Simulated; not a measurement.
# Bands of RbGdS₂ along high-symmetry lines by spin

RbGdS₂ in the trigonal space group R3̄m, a = 4.110 Å and c = 22.900 Å. Computed with PBEsol+U (a plane-wave cutoff of 420 eV and 9 × 9 × 9 k-points). The cell of 4 atoms carries a moment of 7.00 μB. Zero is the Fermi level, the same for both spins.

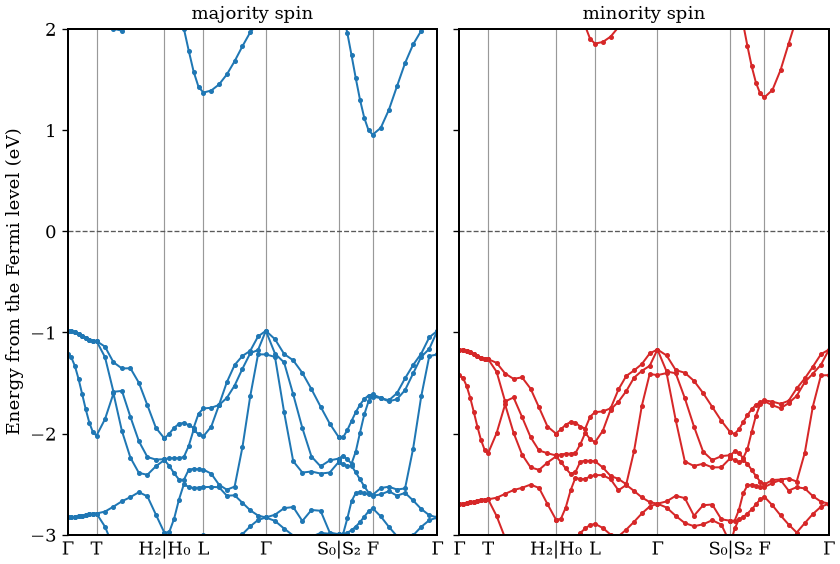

The majority spin has a gap of 1.94 eV at the Fermi level on these lines, from −0.98 to 0.95 eV. The minority spin has a gap of 2.49 eV at the Fermi level on these lines, from −1.17 to 1.32 eV. The bands are those of this one magnetic state; whether another order of the moments lies lower isn't tested here.

Run times and hardware (PBEsol+U, spin-polarised, RbGdS2, 4 atoms, k-mesh 9×9×9, cutoff 420 eV), all on 2 threads of Intel Xeon Platinum 8259CL at 2.50GHz (Skylake/Cascade Lake), shared host:

| run | dense mesh | wall time |
| --- | --- | --- |
| relaxation of atoms | – | 87 s |
| SCF, dense-mesh levels and bands, from a saved state | 18×18×18 | 91 s |
